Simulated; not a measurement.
# How long are the bonds of Al₀.₈₇₅Ga₀.₁₂₅N?

A wurtzite-type alloy, Al₀.₈₇₅Ga₀.₁₂₅N, in a cell of 128 atoms. A PBE calculation by the program (a plane-wave cutoff of 420 eV and 2 × 2 × 2 k-points). The mixed sites were filled with the most evenly mixed of several hundred random fillings, and cell and atoms were relaxed.

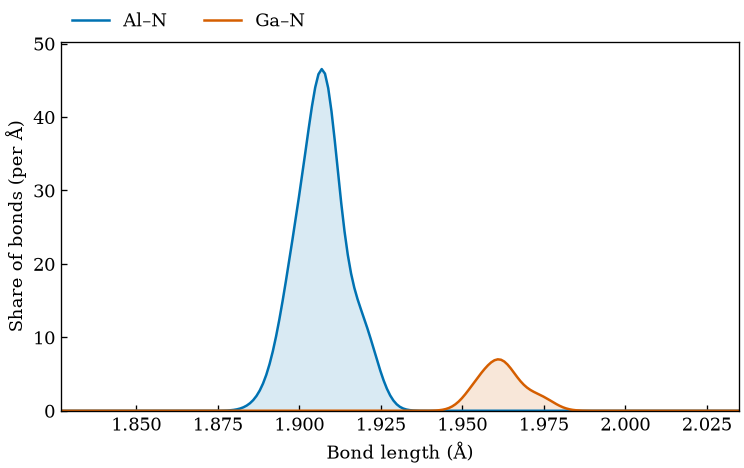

Al–N bonds average 1.907 Å and Ga–N bonds 1.962 Å. That is a difference of 0.06 Å between atoms that share one kind of site, so the atoms round them have to move. The mean over all bonds is 1.914 Å. The curves are smoothed by 0.004 Å.

Measured cost: 5.5 min on 8 threads of Arm Neoverse V2, shared host (cell relaxation, PBE, Al7GaN8, 128 atoms, k-mesh 2×2×2, cutoff 420 eV).
